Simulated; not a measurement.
# AsF3: reading failed and doubtful runs

Aim: try 3 inputs for AsF3 as typed, read how each ends, and find what has to change.

Program: an electronic-structure code, Gaussian basis. Level of theory: the settings change from run to run. These are calculated values, not measurements.

### Step 1. The relaxed structure

An earlier PBE0-D4 in a triple-zeta def2 set relaxation fixed the geometry.

SMILES `F[As](F)F`, 4 atoms, charge 0, spin multiplicity 1.

Atoms are counted from 1 here; the program's logs count them from 0.

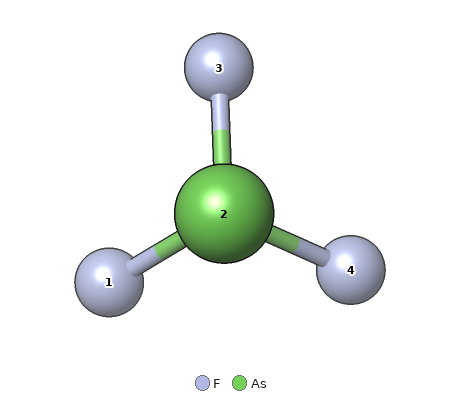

The structure; fluorine light blue, arsenic green; atoms are numbered from 1 in the order of the file.

Coordinates:

```xyz
4

F    -0.44581    0.39562    1.36261
As   -0.46206   -0.45735   -0.12566
F     1.20397   -0.86585   -0.11273
F    -0.29610    0.92758   -1.12422
```

### Step 2. Try 1

in.yaml

```yaml
crystal:
  periodic: [false, false, false]
  atoms:
    - {symbol: F, position_ang: [-0.415149, 0.413372, 1.359669]}
    - {symbol: As, position_ang: [-0.509634, -0.460305, -0.080608]}
    - {symbol: F, position_ang: [1.236866, -0.861900, -0.129892]}
    - {symbol: F, position_ang: [-0.319191, 0.912600, -1.140716]}
basis:
  gaussian: {orbitals: def2-mTZVPP}
hamiltonian: {xc: {name: HF}}
correlation: {method: mp2, frozen_orbitals: {F: 9}}
```

Command:

```console
dft run in.yaml --threads 4 --pin off --events-out ev --progress --plain --max-ram 10444MiB
```

Output:

```text
Functional definition: HF
  name "HF"
  cite "Fock, Z. Phys. 61, 126 (1930) doi:10.1007/BF01340294"
  parent pbe
  exchange = exact_x
  correlation = 0
Error: "frozen_orbitals" has no count for As
```

It took 0.05 s on 4 threads of Arm Neoverse V1, shared host.

What is wrong: Refused before any calculation. Frozen orbitals are typed for one element alone, and the program wants a count for each. Its coordinates are also moved off the relaxed structure. Fix: leave frozen_orbitals out, or give every element a count that its core really has.

### Step 3. Try 2

in.yaml

```yaml
crystal:
  periodic: [false, false, false]
  atoms:
    - {symbol: F, position_ang: [-0.445814, 0.395617, 1.362608]}
    - {symbol: As, position_ang: [-0.462064, -0.457349, -0.125656]}
    - {symbol: F, position_ang: [1.203968, -0.865849, -0.112731]}
    - {symbol: F, position_ang: [-0.296099, 0.927581, -1.124221]}
basis:
  gaussian: {orbitals: 6-31G}
total_charge: 1
magnetization: {spin_polarized: true, initial_magnetization: 1}
hamiltonian: {xc: {name: PBE0}, dispersion: d2}
```

Launched as before.

Output:

```text
Error: YAML parse error: error: line 12 column 45: hamiltonian.dispersion: `d2` is not `none`, `rvv10`, `d3bj`, `d3bjatm`, `d4` or a map `{method: …, s8: …, a1: …, a2_bohr: …}` (numbers without units, a2 in bohr) or `{method: …, functional: …}`
  --> <input>:12:45
   |
10 | total_charge: 1
11 | magnetization: {spin_polarized: true, initial_magnetization: 1}
12 | hamiltonian: {xc: {name: PBE0}, dispersion: d2}
   |                                             ^ hamiltonian.dispersion: `d2` is not `none`, `rvv10`, `d3bj`, `d3bjatm`, `d4` or a map `{method: …, s8: …, a1: …, a2_bohr: …}` (numbers without units, a2 in bohr) or `{method: …, functional: …}`
```

Run time: 0.05 s. Hardware: 4 threads of Arm Neoverse V1, shared host.

Diagnosis: The program refused the input. d2 isn't among the dispersion terms that the program offers. It also asks for charge 1 and multiplicity 2, another species or state than the molecule above. To mend it, name d3bj, d3bjatm, d4 or rvv10, or leave the key out, and set charge and spin to those of the species named.

### Step 4. Try 3

in.yaml

```yaml
crystal:
  periodic: [false, false, false]
  atoms:
    - {symbol: F, position_ang: [-0.445814, 0.395617, 1.362608]}
    - {symbol: As, position_ang: [-0.462064, -0.457349, -0.125656]}
    - {symbol: F, position_ang: [1.203968, -0.865849, -0.112731]}
    - {symbol: F, position_ang: [-0.296099, 0.927581, -1.124221]}
basis:
  gaussian: {orbitals: aug-cc-pVTZ}
magnetization: {spin_polarized: true, initial_magnetization: 1}
hamiltonian: {xc: {name: HF}}
correlation: {method: rpa, electrons: outside_noble_gas}
```

Launched as before.

Output:

```text
Error: a molecule whose nuclei and cores have a total charge of 60 cannot have a net charge of 0 together with 1 unpaired electrons
```

Run time: 0.05 s. Hardware: 4 threads of Arm Neoverse V1, shared host.

Diagnosis: Refused before any calculation. The number of unpaired electrons doesn't fit the electron count. Cure: make charge and initial_magnetization agree: an even electron count takes an even number of unpaired electrons.

### Step 5. Summary

| try | level | ended | cause | time |
| --- | --- | --- | --- | --- |
| 1 | MP2/def2-mTZVPP | refused | frozen orbitals are typed for one element alone, and the program wants a count for each | 0.05 s |
| 2 | PBE0/6-31G | refused | d2 isn't among the dispersion terms that the program offers | 0.05 s |
| 3 | RPA/aug-cc-pVTZ | refused | the number of unpaired electrons doesn't fit the electron count | 0.05 s |

**Reading.** 3 refused. A refusal costs next to no computing time.
